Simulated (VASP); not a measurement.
**A VASP study of Mn2Ga2S5 (PBEsol + U): structure first, properties next**

Aim: relax Mn2Ga2S5, then compute properties on the relaxed cell. The steps: full relaxation (PBEsol + U), second relaxation, single point with fields (PBEsol + U), band structure (PBEsol + U), total and projected DOS (PBEsol + U) and zone-centre phonons (PBEsol + U). The start is a computed cell from the Materials Project.

Calculated with VASP 6.6.1; PBEsol, DFT+U (Mn d 3 eV), spin-polarised from a ferromagnetic start; plane waves and PAW (Mn_pv, Ga_d, S).

### 1. The structure

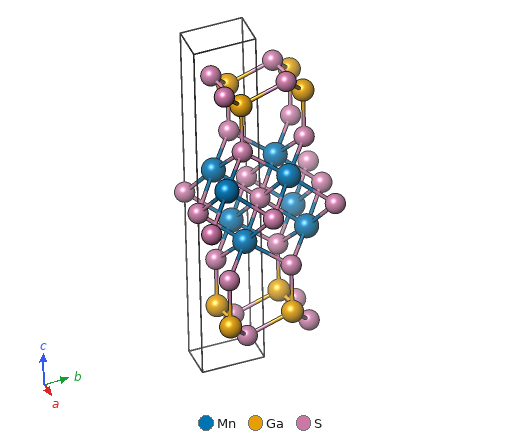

The cell as given, slightly off an axis (manganese blue, gallium orange, sulfur pink). 2×2×1 cells are drawn. Some periodic images of atoms are drawn too.

As a file:

```xyz
9
Lattice="3.7280 0.0000 0.0000 -1.8640 3.2285 0.0000 0.0000 0.0000 15.3335" Properties=species:S:1:pos:R:3 pbc="T T T"
Mn    0.0000    2.1523    6.1625
Mn    1.8640    1.0762    9.1710
Ga    0.0000    2.1523   12.7054
Ga    1.8640    1.0762    2.6281
S     0.0000    0.0000    7.6667
S     0.0000    2.1523   10.4744
S     1.8640    1.0762    4.8590
S     0.0000    2.1523    1.6237
S     1.8640    1.0762   13.7098
```

### 2. Full relaxation (PBEsol + U)

The start need not lie at this functional's minimum. ISIF = 3 frees volume, shape and positions, and EDIFFG sets the threshold on forces and stress at which the search stops. PBEsol restores the gradient expansion of exchange and is tuned for the cells of solids. A Hubbard U penalises fractional filling of the localised shell, which semilocal functionals favour.

Contents of INCAR:

```
SYSTEM = Mn2Ga2S5
PREC = Accurate
ENCUT = 400
EDIFF = 1E-06
NELM = 100
ISMEAR = 0
SIGMA = 0.05
LREAL = .FALSE.
ALGO = Normal
GGA = PS
NBANDS = 60
ISPIN = 2
MAGMOM = 4 4 0 0 0 0 0 0 0
LDAU = .TRUE.
LDAUTYPE = 2
LDAUL = 2 -1 -1
LDAUU = 3 0 0
LDAUJ = 0 0 0
LDAUPRINT = 1
LASPH = .TRUE.
LMAXMIX = 4
LORBIT = 11
LWAVE = .FALSE.
LCHARG = .FALSE.
KPAR = 8
IBRION = 2
NSW = 60
ISIF = 3
EDIFFG = -0.01
```

Contents of POSCAR:

```
Mn2Ga2S5
1.0
    3.7279544901      0.0000000000      0.0000000000
   -1.8639772451      3.2285032926      0.0000000000
    0.0000000000      0.0000000000     15.3334560000
Mn Ga S
2 2 5
Direct
    0.3333333300      0.6666666700      0.4018990000
    0.6666666700      0.3333333300      0.5981010000
    0.3333333300      0.6666666700      0.8286040000
    0.6666666700      0.3333333300      0.1713960000
    0.0000000000      0.0000000000      0.5000000000
    0.3333333300      0.6666666700      0.6831100000
    0.6666666700      0.3333333300      0.3168900000
    0.3333333300      0.6666666700      0.1058920000
    0.6666666700      0.3333333300      0.8941080000
```

Contents of KPOINTS:

```
Automatic mesh
0
Gamma
6 6 2
0 0 0
```

The projector-augmented-wave data sets are Mn_pv, Ga_d and S (PBE family, release 64).

Run with:

```
mpirun -np 8 vasp_std
```

Log:

```text
[banner, memory and clock lines left out]
running    8 mpi-ranks, on    1 nodes
 distrk:  each k-point on    1 cores,    8 groups
 distr:  one band on    1 cores,    1 groups

 POSCAR found type information on POSCAR MnGaS
 POSCAR found :  3 types and       9 ions
|                                                                             |
|           W    W    AA    RRRRR   N    N  II  N    N   GGGG   !!!           |
|           W    W   A  A   R    R  NN   N  II  NN   N  G    G  !!!           |
|           W    W  A    A  R    R  N N  N  II  N N  N  G       !!!           |
|           W WW W  AAAAAA  RRRRR   N  N N  II  N  N N  G  GGG   !            |
|           WW  WW  A    A  R   R   N   NN  II  N   NN  G    G                |
|           W    W  A    A  R    R  N    N  II  N    N   GGGG   !!!           |
|                                                                             |
|     For optimal performance we recommend to set                             |
|       NCORE = 2 up to number-of-cores-per-socket                            |
|     NCORE specifies how many cores store one orbital (NPAR=cpu/NCORE).      |
|     This setting can greatly improve the performance of VASP for DFT.       |
|     The default, NCORE=1 might be grossly inefficient on modern             |
|     multi-core architectures or massively parallel machines. Do your        |
|     Unfortunately you need to use the default for GW and RPA                |
|     calculations (for HF NCORE is supported but not extensively tested      |
|     yet).                                                                   |
|                                                                             |

|                                                                             |
|               ----> ADVICE to this user running VASP <----                  |
|                                                                             |
|     You enforced a specific xc type in the INCAR file but a different       |
|     [... a line on the potential file left out ...]
|     I HOPE YOU KNOW WHAT YOU ARE DOING!                                     |
|                                                                             |

 LDA part: xc-table for (Slater+PW92), standard interpolation
 POSCAR, INCAR and KPOINTS ok, starting setup
 FFT: planning ... GRIDC
 FFT: planning ... GRID_SOFT
 FFT: planning ... GRID
 WAVECAR not read
 entering main loop
       N       E                     dE             d eps       ncg     rms          rms(c)
DAV:   1     0.806835543986E+03    0.80684E+03   -0.33835E+04  3968   0.147E+03
DAV:   2     0.758297070544E+02   -0.73101E+03   -0.67480E+03  3600   0.473E+02
DAV:   3    -0.437370394706E+02   -0.11957E+03   -0.11570E+03  3960   0.155E+02
DAV:   4    -0.516962763107E+02   -0.79592E+01   -0.78846E+01  4124   0.424E+01
DAV:   5    -0.519750452416E+02   -0.27877E+00   -0.27817E+00  4320   0.783E+00    0.209E+01
DAV:   6    -0.512181878937E+02    0.75686E+00   -0.29349E+01  3936   0.381E+01    0.226E+01
DAV:   7    -0.513484204461E+02   -0.13023E+00   -0.33844E+00  3868   0.114E+01    0.126E+01
DAV:   8    -0.510989784865E+02    0.24944E+00   -0.67018E-01  4448   0.782E+00    0.693E+00
DAV:   9    -0.511868099293E+02   -0.87831E-01   -0.49868E-01  4688   0.443E+00    0.215E+00
DAV:  10    -0.511900343847E+02   -0.32245E-02   -0.20654E-01  3976   0.310E+00    0.102E+00
DAV:  11    -0.511998410397E+02   -0.98067E-02   -0.19429E-02  4564   0.687E-01    0.524E-01
DAV:  12    -0.512070428313E+02   -0.72018E-02   -0.68641E-03  3912   0.325E-01    0.295E-01
DAV:  13    -0.512094515630E+02   -0.24087E-02   -0.11543E-03  4336   0.250E-01    0.189E-01
DAV:  14    -0.512107119814E+02   -0.12604E-02   -0.48524E-04  3996   0.863E-02    0.132E-01
DAV:  15    -0.512114528016E+02   -0.74082E-03   -0.48933E-04  3900   0.901E-02    0.522E-02
DAV:  16    -0.512115478686E+02   -0.95067E-04   -0.81568E-05  4108   0.393E-02    0.244E-02
DAV:  17    -0.512115698910E+02   -0.22022E-04   -0.22944E-05  3544   0.236E-02    0.126E-02
DAV:  18    -0.512115721202E+02   -0.22292E-05   -0.42178E-06  3652   0.974E-03    0.452E-03
DAV:  19    -0.512115726168E+02   -0.49661E-06   -0.59774E-07  2236   0.327E-03
   1 F= -.51211573E+02 E0= -.51210948E+02  d E =-.512116E+02  mag=     9.9741
 curvature:   0.00 expect dE= 0.000E+00 dE for cont linesearch  0.000E+00
 trial: gam= 0.00000 g(F)=  0.250E-01 g(S)=  0.869E-01 ort = 0.000E+00 (trialstep = 0.100E+01)
 search vector abs. value=  0.112E+00
 bond charge predicted
       N       E                     dE             d eps       ncg     rms          rms(c)
DAV:   1    -0.523247998643E+02   -0.11132E+01   -0.19348E+01  4284   0.390E+01    0.967E+00
DAV:   2    -0.513234843811E+02    0.10013E+01   -0.35657E+00  4124   0.208E+01    0.772E+00
DAV:   3    -0.513270301447E+02   -0.35458E-02   -0.33122E-01  4548   0.326E+00    0.230E+00
DAV:   4    -0.512650628246E+02    0.61967E-01   -0.58888E-02  4920   0.191E+00    0.127E+00
DAV:   5    -0.512460772566E+02    0.18986E-01   -0.39053E-02  4784   0.111E+00    0.713E-01
DAV:   6    -0.512437993651E+02    0.22779E-02   -0.70860E-03  4404   0.394E-01    0.360E-01
DAV:   7    -0.512434811984E+02    0.31817E-03   -0.11771E-03  4448   0.202E-01    0.130E-01
DAV:   8    -0.512434851904E+02   -0.39920E-05   -0.19793E-04  4480   0.669E-02    0.875E-02
DAV:   9    -0.512434932398E+02   -0.80494E-05   -0.56159E-05  3976   0.344E-02    0.412E-02
DAV:  10    -0.512434919367E+02    0.13031E-05   -0.14477E-05  4036   0.253E-02    0.143E-02
DAV:  11    -0.512434919227E+02    0.14021E-07   -0.53317E-06  3428   0.898E-03
   2 F= -.51243492E+02 E0= -.51243387E+02  d E =-.319193E-01  mag=     9.9963
[... from here on, the cycles between the ionic steps are left out ...]
   3 F= -.51251499E+02 E0= -.51251189E+02  d E =-.399263E-01  mag=     9.9903
   4 F= -.51251486E+02 E0= -.51251188E+02  d E =-.399129E-01  mag=     9.9905
   5 F= -.51256432E+02 E0= -.51256167E+02  d E =-.494685E-02  mag=     9.9915
   6 F= -.51258103E+02 E0= -.51257866E+02  d E =-.661701E-02  mag=     9.9926
   7 F= -.51259393E+02 E0= -.51259310E+02  d E =-.129044E-02  mag=     9.9976
   8 F= -.51259547E+02 E0= -.51259434E+02  d E =-.144490E-02  mag=     9.9971
   9 F= -.51259547E+02 E0= -.51259435E+02  d E =-.144474E-02  mag=     9.9971
  10 F= -.51259765E+02 E0= -.51259636E+02  d E =-.217631E-03  mag=     9.9967
  11 F= -.51259825E+02 E0= -.51259683E+02  d E =-.278184E-03  mag=     9.9962
  12 F= -.51259893E+02 E0= -.51259758E+02  d E =-.679631E-04  mag=     9.9963
 trial-energy change:   -0.000068  1 .order   -0.000080   -0.000257    0.000096
 step:   0.6957(harm=  0.7423)  dis= 0.00156  next Energy=   -51.259909 (dE=-0.836E-04)
 bond charge predicted
       N       E                     dE             d eps       ncg     rms          rms(c)
DAV:   1    -0.512597878708E+02    0.10544E-03   -0.79434E-03  4924   0.125E+00    0.113E-01
DAV:   2    -0.512599150120E+02   -0.12714E-03   -0.22038E-03  3704   0.286E-01    0.553E-02
DAV:   3    -0.512599148755E+02    0.13655E-06   -0.12555E-04  4840   0.671E-02    0.245E-02
DAV:   4    -0.512599088474E+02    0.60280E-05   -0.98473E-06  4084   0.220E-02    0.146E-02
DAV:   5    -0.512599068568E+02    0.19907E-05   -0.26808E-06  3240   0.106E-02    0.782E-03
DAV:   6    -0.512599063747E+02    0.48202E-06   -0.90089E-07  1824   0.582E-03
  13 F= -.51259906E+02 E0= -.51259769E+02  d E =-.809123E-04  mag=     9.9963
 curvature:  -0.65 expect dE=-0.244E-04 dE for cont linesearch -0.345E-06
 trial: gam= 0.07489 g(F)=  0.196E-04 g(S)=  0.177E-04 ort = 0.155E-04 (trialstep = 0.955E+00)
 search vector abs. value=  0.422E-04
 reached required accuracy - stopping structural energy minimisation
```

Elapsed: 5.1 min, on 8 MPI ranks of AMD EPYC 7R13 (Zen 3), shared host; peak memory 3 GiB.

The logs omit lines about the potential files and the build; timing stands in the text.

[end of part 1 of 7]

[Lines on the potential files, build, host, timing and source positions are cut from VASP's logs without a mark.]

[Logs are printed without paths, hosts, clocks, repeated set-up lines and the standing remarks that a program may print on its own settings, such as how far it seeks lower states.]

[Hosts, paths, dates, database ids (printed as entryN), source tags and the programs' standing remarks are cut or masked in the printed files.]

[A measured line is paired with the nearest computed mode of its activity, which favours agreement.]

[In band tables of VASP the shares of atoms and orbitals are scaled to a sum of 1 inside the atoms' spheres.]
